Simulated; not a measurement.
# MgO (Fm-3m): I_O, q = +1

One charge state (+1) of a substitutional impurity in MgO (Fm-3m), run in a cell of 54 host atoms with 1 O taken out and 1 I put in.

Main program and level: unnamed code; plane-wave PAW DFT, r2SCAN; relaxation and single points of a defect supercell at fixed charge in a uniform background.

## (1) The structure

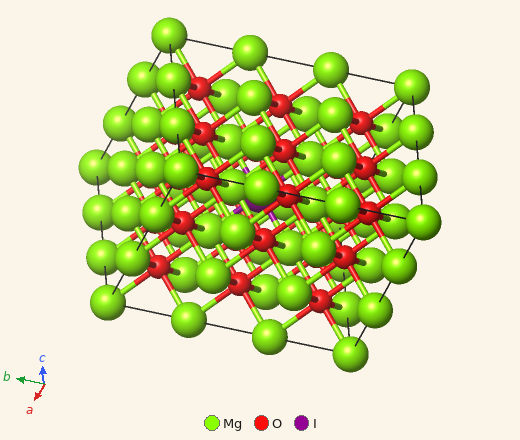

The cell as given, from a free direction (magnesium green, oxygen red, iodine purple). Bonds to atoms that aren't drawn are left out. Some periodic images of atoms are drawn too.

The cell holds 54 atoms: 27 Mg, 26 O and 1 I. Its edges and angles: a = 8.925 Å, b = 8.925 Å, c = 8.925 Å, α = 60.0°, β = 60.0°, γ = 60.0°. It derives from MgO (space group Fm-3m). Nearest the centre at fractional (0.500, 0.500, 0.500): I28 at 0.00 Å, Mg47 at 2.10 Å, Mg51 at 2.10 Å, Mg35 at 2.10 Å, Mg45 at 2.10 Å, Mg29 at 2.10 Å, Mg33 at 2.10 Å, O30 at 2.98 Å. The cell carries charge +1.

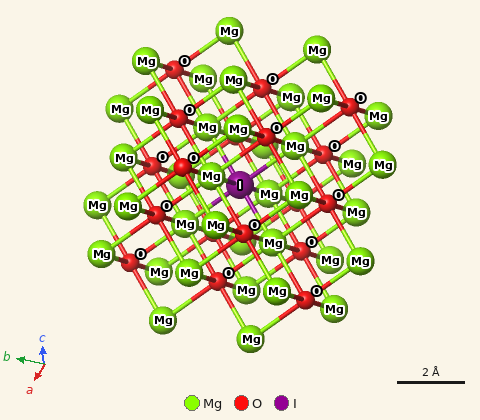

The atoms within 5 Å of the centre.

Known beforehand: the electronic dielectric constant, 3.24, and the static one, 10.37, from a response run on this crystal (DFPT, PBEsol) at that run's own cell.

The cell's shortest repeat is 8.9 Å.

## (2) Relaxation, r2SCAN

Each atom starts 0.05 Å or so off its site in a random direction: a symmetric start keeps its symmetry, and would miss off-centre moves and Jahn–Teller distortions. Forces are taken at one point at (¼, ¼, ¼). The cell holds 1 electron fewer than the neutral one, with a uniform background that keeps it neutral on the whole.

File qp1.relax/input.yaml:

```yaml
crystal:
  lattice:
    - [0.0, 6.31124291, 6.31124291]
    - [6.31124291, 0.0, 6.31124291]
    - [6.31124291, 6.31124291, 0.0]
  atoms:
    - { symbol: Mg, position: [0.0, 0.0, 0.0] }
    - { symbol: O, position: [0.16666667, 0.16666667, 0.16666667] }
    - { symbol: Mg, position: [0.0, 0.0, 0.33333333] }
    - { symbol: O, position: [0.16666667, 0.16666667, 0.5] }
    - { symbol: Mg, position: [0.0, 0.0, 0.66666667] }
    - { symbol: O, position: [0.16666667, 0.16666667, 0.83333333] }
    - { symbol: Mg, position: [0.0, 0.33333333, 0.0] }
    - { symbol: O, position: [0.16666667, 0.5, 0.16666667] }
    - { symbol: Mg, position: [0.0, 0.33333333, 0.33333333] }
    - { symbol: O, position: [0.16666667, 0.5, 0.5] }
    - { symbol: Mg, position: [0.0, 0.33333333, 0.66666667] }
    - { symbol: O, position: [0.16666667, 0.5, 0.83333333] }
    - { symbol: Mg, position: [0.0, 0.66666667, 0.0] }
    - { symbol: O, position: [0.16666667, 0.83333333, 0.16666667] }
    - { symbol: Mg, position: [0.0, 0.66666667, 0.33333333] }
    - { symbol: O, position: [0.16666667, 0.83333333, 0.5] }
    - { symbol: Mg, position: [0.0, 0.66666667, 0.66666667] }
    - { symbol: O, position: [0.16666667, 0.83333333, 0.83333333] }
    - { symbol: Mg, position: [0.33333333, 0.0, 0.0] }
    - { symbol: O, position: [0.5, 0.16666667, 0.16666667] }
    - { symbol: Mg, position: [0.33333333, 0.0, 0.33333333] }
    - { symbol: O, position: [0.5, 0.16666667, 0.5] }
    - { symbol: Mg, position: [0.33333333, 0.0, 0.66666667] }
    - { symbol: O, position: [0.5, 0.16666667, 0.83333333] }
    - { symbol: Mg, position: [0.33333333, 0.33333333, 0.0] }
    - { symbol: O, position: [0.5, 0.5, 0.16666667] }
    - { symbol: Mg, position: [0.33333333, 0.33333333, 0.33333333] }
    - { symbol: I, position: [0.5, 0.5, 0.5] }
    - { symbol: Mg, position: [0.33333333, 0.33333333, 0.66666667] }
    - { symbol: O, position: [0.5, 0.5, 0.83333333] }
    - { symbol: Mg, position: [0.33333333, 0.66666667, 0.0] }
    - { symbol: O, position: [0.5, 0.83333333, 0.16666667] }
    - { symbol: Mg, position: [0.33333333, 0.66666667, 0.33333333] }
    - { symbol: O, position: [0.5, 0.83333333, 0.5] }
    - { symbol: Mg, position: [0.33333333, 0.66666667, 0.66666667] }
    - { symbol: O, position: [0.5, 0.83333333, 0.83333333] }
    - { symbol: Mg, position: [0.66666667, 0.0, 0.0] }
    - { symbol: O, position: [0.83333333, 0.16666667, 0.16666667] }
    - { symbol: Mg, position: [0.66666667, 0.0, 0.33333333] }
    - { symbol: O, position: [0.83333333, 0.16666667, 0.5] }
    - { symbol: Mg, position: [0.66666667, 0.0, 0.66666667] }
    - { symbol: O, position: [0.83333333, 0.16666667, 0.83333333] }
    - { symbol: Mg, position: [0.66666667, 0.33333333, 0.0] }
    - { symbol: O, position: [0.83333333, 0.5, 0.16666667] }
    - { symbol: Mg, position: [0.66666667, 0.33333333, 0.33333333] }
    - { symbol: O, position: [0.83333333, 0.5, 0.5] }
    - { symbol: Mg, position: [0.66666667, 0.33333333, 0.66666667] }
    - { symbol: O, position: [0.83333333, 0.5, 0.83333333] }
    - { symbol: Mg, position: [0.66666667, 0.66666667, 0.0] }
    - { symbol: O, position: [0.83333333, 0.83333333, 0.16666667] }
    - { symbol: Mg, position: [0.66666667, 0.66666667, 0.33333333] }
    - { symbol: O, position: [0.83333333, 0.83333333, 0.5] }
    - { symbol: Mg, position: [0.66666667, 0.66666667, 0.66666667] }
    - { symbol: O, position: [0.83333333, 0.83333333, 0.83333333] }
  host:
    repeats: [3, 3, 3]
    atoms:
      - { symbol: Mg, position: [0.0, 0.0, 0.0] }
      - { symbol: O, position: [0.5, 0.5, 0.5] }
total_charge: 1
basis:
  ecutwfc: 500
  xc_grid: 2
hamiltonian:
  xc: r2scan
  pseudopotentials: { kind: paw, paw: { folder: soft_1 } }
kpoints:
  mp_grid: { grid: [1, 1, 1], shift: [0.25, 0.25, 0.25] }
scf:
  occupations: { method: fixed }
  max_iter: 60
output:
  forces: true
  charged_corrections:
    epsilon: 3.24
    static_epsilon: 10.37
    defect_position: [0.5, 0.5, 0.5]
relax:
  f_tol: 0.02
  max_steps: 80
  random_displacement: { amplitude: 0.05, seed: 4 }
checkpoint:
  write: "../qp1.relax.run"
  compress: false
  write_wavefunctions: true
  write_every: 100000
```

Started as:

```
dft run input.yaml --threads 4 --pin off --max-ram 7536MiB --backend cpu --events-out ev --progress --plain --runs-dir out
```

Numbers of over 12 decimals in the logs are rounded to 6 here.

Log:

```text
[... repeated set-up lines and file paths are left out, and long positions are rounded to six places ...]
Engine: dft, aarch64-unknown-linux-gnu
Pseudopotentials: kind: paw
Pseudopotential: Mg, paw, valence charge 10, recommended cutoff 500 eV (meta_gga), soft_1/Mg.paw
Pseudopotential: O, paw, valence charge 6, recommended cutoff 500 eV (meta_gga), soft_1/O.paw
Pseudopotential: I, paw, valence charge 17, recommended cutoff 500 eV (meta_gga), soft_1/I.paw
Functional definition: r2SCAN
  parameter k0 = 0.174
  parameter k1 = 0.065
  parameter a1 = 4.9479
  exchange = r2scan_x(k0 = k0, k1 = k1, a1 = a1)
  correlation = r2scan_c
Crystal: 54 atoms, lattice volume = 502.776 Å³
Basis set: ecut = 500 eV, 12675 PW (Γ), exchange–correlation on 144×144×144 points (8 copies of the dense FFT grid, shifted against one another)
Bands: 275, of which v1, the nominal top of the filled ones, is band 221 counted from 1 (220 counted from 0)
Symmetry: 1 space group operations
k-points: 1
Non-local potential: Mg, projectors of the file, l = 0: 3, l = 1: 2, l = 2: 1
Non-local potential: O, projectors of the file, l = 0: 2, l = 1: 2, l = 2: 1
Non-local potential: I, projectors of the file, l = 0: 2, l = 1: 2, l = 2: 2, l = 3: 1
PAW form: soft (Blöchl's): semilocal exchange-correlation on the pseudo side does not see the compensation charge
PAW frozen core: Mg, regenerated for the run's functional (the file was generated under x = pbe(κ = 0.804, μ = 0.219515), c = pbe(β = 0.066725))
PAW frozen core: O, regenerated for the run's functional (the file was generated under x = pbe(κ = 0.804, μ = 0.219515), c = pbe(β = 0.066725))
PAW frozen core: I, regenerated for the run's functional (the file was generated under x = pbe(κ = 0.804, μ = 0.219515), c = pbe(β = 0.066725))
PAW one-centre angular grid: Mg, 302 points (default); XC on 224 Gauss nodes
PAW one-centre angular grid: O, 302 points (default); XC on 160 Gauss nodes
PAW one-centre angular grid: I, 590 points (default); XC on 160 Gauss nodes
Initial density: superposition of atomic densities (chi_scale 0.1, normalization cell, long waves kept (reshape's long-wave potential 0.07 eV rms))
Initial wavefunctions: pseudopotential atomic-orbital guess
Functional: x = r2scan, c = r2scan; τ floored in thin density (d = 2e-4 eV/Å³)
SCF iter   1: F=—  HF=-74393.962073 eV  |F-HF|=—  |Δ(HF+E_count)|=         —  Δρ=8.37e-2  dr2=1.89e1  dr2_τ=1.92e0  ethr=3.10e-3  ⟨swp⟩=6.0  Hψ=859  notcnv=0  defer=52
preconditioner: auto → Resta (q_TF=auto, 2.670 Å⁻¹)  ε∞=3.1  [insulator: Δε(μ)=5.584 eV  Ē_g=16.855 eV  n_scr=168 (ndim 8)  ℏωp=24.3 eV  f_vac=0.000  ε∞_Penn≈3.1]
SCF iter   2: F=—  HF=-74400.647024 eV  |F-HF|=—  |Δ(HF+E_count)|=    6.68e0  Δρ=4.24e-2  dr2=5.49e0  dr2_τ=2.59e-1  ethr=3.10e-3  ⟨swp⟩=3.0  Hψ=491  notcnv=0  defer=50
SCF iter   3: F=—  HF=-74404.540099 eV  |F-HF|=—  |Δ(HF+E_count)|=    3.89e0  Δρ=9.04e-3  dr2=2.44e-1  dr2_τ=2.36e-2  ethr=1.24e-3  ⟨swp⟩=3.0  Hψ=420  notcnv=0  defer=51
SCF iter   4: F=—  HF=-74404.753939 eV  |F-HF|=—  |Δ(HF+E_count)|=   2.14e-1  Δρ=2.53e-3  dr2=2.43e-2  dr2_τ=2.95e-3  ethr=5.53e-5  ⟨swp⟩=4.0  Hψ=515  notcnv=0  defer=52
SCF iter   5: F=—  HF=-74404.752382 eV  |F-HF|=—  |Δ(HF+E_count)|=   1.56e-3  Δρ=7.61e-4  dr2=1.53e-3  dr2_τ=1.67e-4  ethr=5.49e-6  ⟨swp⟩=3.0  Hψ=335  notcnv=0  defer=52
SCF iter   6: F=—  HF=-74404.754950 eV  |F-HF|=—  |Δ(HF+E_count)|=   2.57e-3  Δρ=1.43e-4  dr2=6.40e-5  dr2_τ=6.87e-6  ethr=3.47e-7  ⟨swp⟩=2.0  Hψ=335  notcnv=0  defer=52
SCF iter   7: F=-74404.754988 eV  HF=-74404.754989 eV  |F-HF|=2.25e-7  |Δ(HF+E_count)|=   3.90e-5  Δρ=4.83e-5  dr2=6.72e-6  dr2_τ=1.02e-6  ethr=2.26e-9  ⟨swp⟩=5.0  Hψ=930  notcnv=0
SCF 1 converged in 7 iterations: F = -74404.754988 eV  dr2 = 6.72e-6
  greatest PAW one-centre occupation: 1.000 electrons in one spin orbital (limit 2), on the Mg atom at site 48 (counted from 0), in its partial waves of l = 0
relax step   1: F+E_penalty+E_count = -74404.75498847 eV  Δ(F+E_penalty+E_count) = +0.000e0 eV  max|allowed force component| = 1.175e1 eV/Å  Δτ_max = 0.0000 Å  (7 SCF iters, dr2 threshold 1.00e-5 eV, accepted)
[... the SCF cycles and remarks between the steps are left out from here to the last step ...]
relax step   2: F+E_penalty+E_count = -74412.67217665 eV  Δ(F+E_penalty+E_count) = -7.917e0 eV  max|allowed force component| = 3.857e0 eV/Å  Δτ_max = 0.1970 Å  (6 SCF iters, dr2 threshold 1.00e-4 eV, accepted)
relax step   3: F+E_penalty+E_count = -74414.39569175 eV  Δ(F+E_penalty+E_count) = -1.724e0 eV  max|allowed force component| = 5.133e-1 eV/Å  Δτ_max = 0.1772 Å  (6 SCF iters, dr2 threshold 1.00e-4 eV, accepted)
relax step   4: F+E_penalty+E_count = -74414.57889701 eV  Δ(F+E_penalty+E_count) = -1.832e-1 eV  max|allowed force component| = 1.744e-1 eV/Å  Δτ_max = 0.0392 Å  (5 SCF iters, dr2 threshold 1.65e-5 eV, accepted)
relax step   5: F+E_penalty+E_count = -74414.58288741 eV  Δ(F+E_penalty+E_count) = -3.990e-3 eV  max|allowed force component| = 3.607e-2 eV/Å  Δτ_max = 0.0075 Å  (4 SCF iters, dr2 threshold 1.90e-6 eV, accepted)
SCF iter   1: F=—  HF=-74414.582448 eV  |F-HF|=—  |Δ(HF+E_count)|=         —  Δρ=1.14e-4  dr2=3.03e-5  dr2_τ=1.25e-4  ethr=5.86e-8  ⟨swp⟩=4.0  Hψ=571  notcnv=0  defer=52
SCF iter   2: F=—  HF=-74414.583021 eV  |F-HF|=—  |Δ(HF+E_count)|=   5.73e-4  Δρ=6.01e-5  dr2=7.22e-6  dr2_τ=7.17e-7  ethr=6.85e-9  ⟨swp⟩=2.0  Hψ=484  notcnv=0  defer=52
SCF iter   3: F=—  HF=-74414.583024 eV  |F-HF|=—  |Δ(HF+E_count)|=   3.12e-6  Δρ=1.24e-5  dr2=4.70e-7  dr2_τ=1.00e-7  ethr=1.63e-9  ⟨swp⟩=2.0  Hψ=447  notcnv=0  defer=52
SCF iter   4: F=-74414.583024 eV  HF=-74414.583024 eV  |F-HF|=1.91e-8  |Δ(HF+E_count)|=   1.34e-7  Δρ=3.15e-6  dr2=1.93e-8  dr2_τ=2.83e-9  ethr=2.26e-11  ⟨swp⟩=4.0  Hψ=910  notcnv=0
SCF 6 converged in 4 iterations: F = -74414.583024 eV  dr2 = 1.93e-8
relax step   6: F+E_penalty+E_count = -74414.58302448 eV  Δ(F+E_penalty+E_count) = -1.371e-4 eV  max|allowed force component| = 2.372e-3 eV/Å  Δτ_max = 0.0011 Å  (4 SCF iters, accepted)
NSCF: frozen V_eff on 1 k-points
the band table was solved once a step of the walk had ended and its energy, with any forces and stress, was formed, with the checks that follow a solve (1187 applications of the Hamiltonian). They found nothing against the state; [...]
iter 1 solved again at ethr=4.36e-12 eV; its pass at ethr=3.10e-3 eV (dr2=1.93e-8 eV) is discarded
SCF iter   1: F=—  HF=-74414.583024 eV  |F-HF|=—  |Δ(HF+E_count)|=         —  Δρ=3.14e-6  dr2=1.93e-8  dr2_τ=2.82e-9  ethr=4.36e-12  ⟨swp⟩=1.0  Hψ=766  notcnv=0
SCF iter   2: F=-74414.583024 eV  HF=-74414.583024 eV  |F-HF|=5.88e-9  |Δ(HF+E_count)|=   1.62e-8  Δρ=1.69e-6  dr2=6.02e-9  dr2_τ=2.93e-10  ethr=4.36e-12  ⟨swp⟩=3.0  Hψ=721  notcnv=0
SCF 7 converged in 2 iterations: F = -74414.583024 eV  dr2 = 6.02e-9
NSCF: frozen V_eff on 1 k-points
the band table was solved once a step of the walk had ended and its energy, with any forces and stress, was formed, with the checks that follow a solve (823 applications of the Hamiltonian). They found nothing against the state; [...]
SCF converged after 2 iterations
Free energy (F): -74414.583024 eV
Harris-Foulkes:  -74414.583024 eV  (|F-HF|=5.88e-9)
Internal energy: -74414.583024 eV  (E = F + TS)
E sigma→0 (E₀):  -74414.583024 eV
Fermi energy:    8.856252 eV
--- Per-component energies (eV) ---
  E_band       = -8493.641656
  E_kinetic    = 6614.349308
  E_local      = -46496.567447  (includes V_loc(G=0)·N_el)
  E_nonlocal   = 6731.898051
  E_hartree    = 15675.614643
  E_xc         = -2697.321009
  E_vxc        = -3857.165894  (∫ρ·V_xc dr)
  E_paw        = -17311.338141  (= ΣΔE_a)
  E_vpaw       = -3081.473535  (= ΣTr[D̂ρ^β])
  E_aug_tail   = 0.006379  (compensation charges beyond the density's cutoff)
  E_vtau       = 244.081378  (kinetic-family band-sum trace: ∫τ·v_τ [+ j·A + Jᵃ·Aᵃ] dr)
  E_ewald      = -36929.759812
  E_core_change = -1.464997  (= ΣΔE_core)
  E_smearing   = -0.000000  (= −TS)
  E_closure    = -0.000000  (closes the sum)
  E_deformation_potential = 19.057543  (in the stress; not in F)
  Σ components = -74414.583024   (vs F -74414.583024, Δ=0.00e0)
--- Forces (eV/Å), atoms counted from 1 ---
  atom   1  Mg     0.00057901    -0.00052100     0.00046439
  atom   2  O      0.00046231    -0.00004860     0.00038799
  [... 25 atoms left out ...]
  atom  28  I      0.00035716    -0.00039847     0.00055488
  atom  29  Mg     0.00051649    -0.00006958     0.00149457
  [... 3 atoms left out ...]
  atom  33  Mg     0.00073910     0.00118198     0.00070822
  atom  34  O      0.00037305     0.00101506     0.00070704
  atom  35  Mg     0.00037003    -0.00097102    -0.00032161
  [... 4 atoms left out ...]
  atom  40  O      0.00072466     0.00063809     0.00046170
  [... 3 atoms left out ...]
  atom  44  O      0.00015804    -0.00027631     0.00139036
  atom  45  Mg     0.00128538    -0.00017794     0.00104952
  [... 1 atom left out ...]
  atom  47  Mg     0.00007166    -0.00191581     0.00003732
  [... 3 atoms left out ...]
  atom  51  Mg     0.00020643    -0.00111615    -0.00067364
  [... 3 atoms left out ...]
  max |Σ_I F_I| component: 3.70e-2 eV/Å
--- Charged-cell corrections in eV (Makov–Payne, q = +1.000 e, ε = 10.370) ---
  F (periodic)     = -74414.583024  (uncorrected; the corrections below are reported, never added to it)
  E_corr1          = +0.252188  (monopole, q²α_M/2εL)
  F Makov-Payne    = -74414.330836  (F + E_corr1; no measured alignment; for a localised charge, not one spread in a band: unchecked)
  no potential alignment in this run, which stands beside a crystal: run the host's input off dft write-host-input, and read the two finished runs by dft place-levels (neither reads a slab, a wire or a sheet, whose cell leaves a vacuum)
--- Band table (eV) ---
  k-point 0: bands = ["-66.8592", "-66.8588", "-66.8586", "-66.8585", [... 267 left out ...] "21.9064", "21.9185", "21.9187", "22.0401"]
--- Relaxed structure (6 steps of the walk, 6 accepted, 0 SCFs on fresh bases) ---
  F+E_penalty+E_count = -74414.58302448 eV   max|allowed force component| = 2.372e-3 eV/Å
  atoms:
    - { symbol: Mg, position: [-0.000418, 0.000973, -2.1578045384703932e-5] }
    - { symbol: O, position: [0.165771, 0.167219, 0.166184] }
    [... 25 atoms left out ...]
    - { symbol: I, position: [0.499581, 0.500970, 0.499976] }
    - { symbol: Mg, position: [0.308423, 0.309858, 0.691113] }
    [... 3 atoms left out ...]
    - { symbol: Mg, position: [0.308436, 0.692116, 0.308842] }
    - { symbol: O, position: [0.499587, 0.838501, 0.499992] }
    - { symbol: Mg, position: [0.308476, 0.692119, 0.691100] }
    [... 4 atoms left out ...]
    - { symbol: O, position: [0.837138, 0.163436, 0.499971] }
    [... 3 atoms left out ...]
    - { symbol: O, position: [0.837126, 0.501003, 0.162416] }
    - { symbol: Mg, position: [0.690696, 0.309842, 0.308840] }
    [... 1 atom left out ...]
    - { symbol: Mg, position: [0.690713, 0.309870, 0.691123] }
    [... 3 atoms left out ...]
    - { symbol: Mg, position: [0.690713, 0.692117, 0.308867] }
    [... 3 atoms left out ...]
```

Elapsed: 72 s, on 4 threads of Arm Neoverse V1, shared host; peak memory 1.6 GiB.

Step by step:

| step | energy less that of the first step (eV) | largest force component (eV/Å) |
| --- | --- | --- |
| 1 | 0.0000 | 11.7475 |
| 2 | -7.9172 | 3.8571 |
| 3 | -9.6407 | 0.5133 |
| 4 | -9.8239 | 0.1744 |
| 5 | -9.8279 | 0.0361 |
| 6 | -9.8280 | 0.0024 |

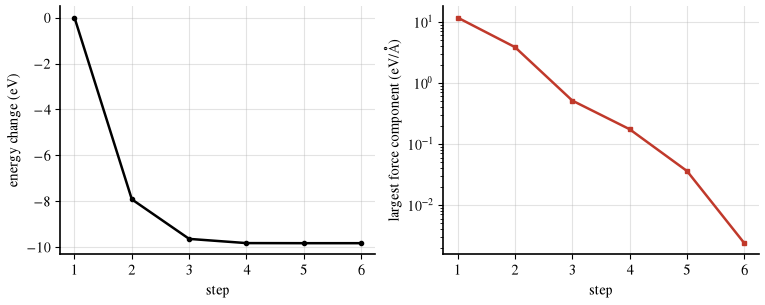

Energy and largest force along the relaxation.

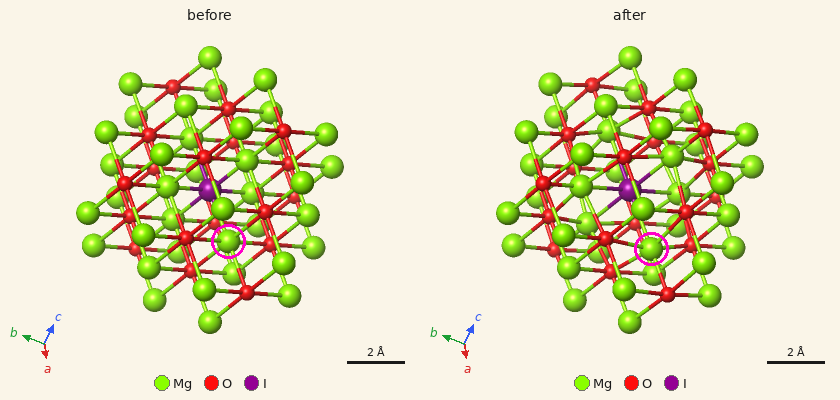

Before and after: the atoms that start within 5 Å of the centre. Mg45, which moves most, is ringed if it is among them.

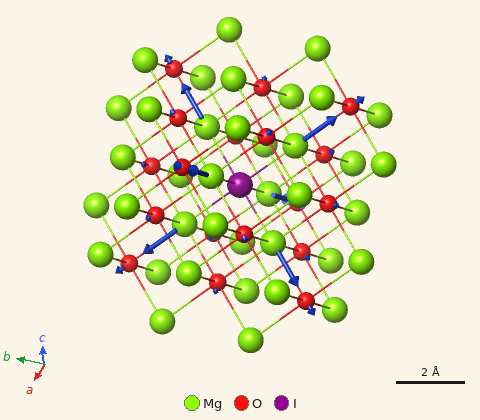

Displacements in the relaxation from the typed sites near the centre, exaggerated, the mean shift taken out; the longest in the cell stands for 0.31 Å.

The atoms that moved most (Å, from the sites as typed, ahead of the random displacement, the mean shift of all atoms taken out):

| atom | dx | dy | dz | length |
| --- | --- | --- | --- | --- |
| Mg45 | -0.309 | 0.000 | 0.000 | 0.309 |
| Mg29 | 0.000 | 0.000 | -0.309 | 0.309 |
| Mg47 | 0.000 | 0.309 | 0.000 | 0.309 |
| Mg33 | 0.000 | -0.309 | 0.000 | 0.309 |
| Mg51 | 0.000 | 0.000 | 0.309 | 0.309 |
| Mg35 | 0.309 | 0.000 | 0.000 | 0.309 |
| O42 | 0.000 | 0.076 | 0.000 | 0.076 |
| O6 | 0.000 | 0.000 | -0.076 | 0.076 |

The largest force component ends at 0.0024 eV/Å, within the tolerance of 0.02 eV/Å. The energy fell by 9.83 eV, counted from the randomly displaced start.

Neighbours of I28 at the end:

| atom | distance (Å) |
| --- | --- |
| Mg45 | 2.413 |
| Mg29 | 2.413 |
| Mg35 | 2.413 |
| Mg47 | 2.413 |
| Mg51 | 2.413 |
| Mg33 | 2.413 |
| O22 | 3.012 |
| O26 | 3.013 |
| O10 | 3.013 |
| O30 | 3.013 |
| O46 | 3.013 |
| O34 | 3.013 |
| O40 | 3.013 |
| O44 | 3.013 |
| O24 | 3.013 |
| O12 | 3.013 |

(Part 1 of 2 ends here.)

[Logs are printed without paths, hosts, clocks, repeated set-up lines and the standing remarks that a program may print on its own settings, such as how far it seeks lower states.]

[Hosts, paths, dates, database ids (printed as entryN), source tags and the programs' standing remarks are cut or masked in the printed files.]

[A defect's name tells the site on which it was built; relaxed atoms can leave that site.]

[For some hosts the program warned that the k-mesh of the response run may be too coarse for force constants and the static dielectric constant; such warnings are not shown here.]
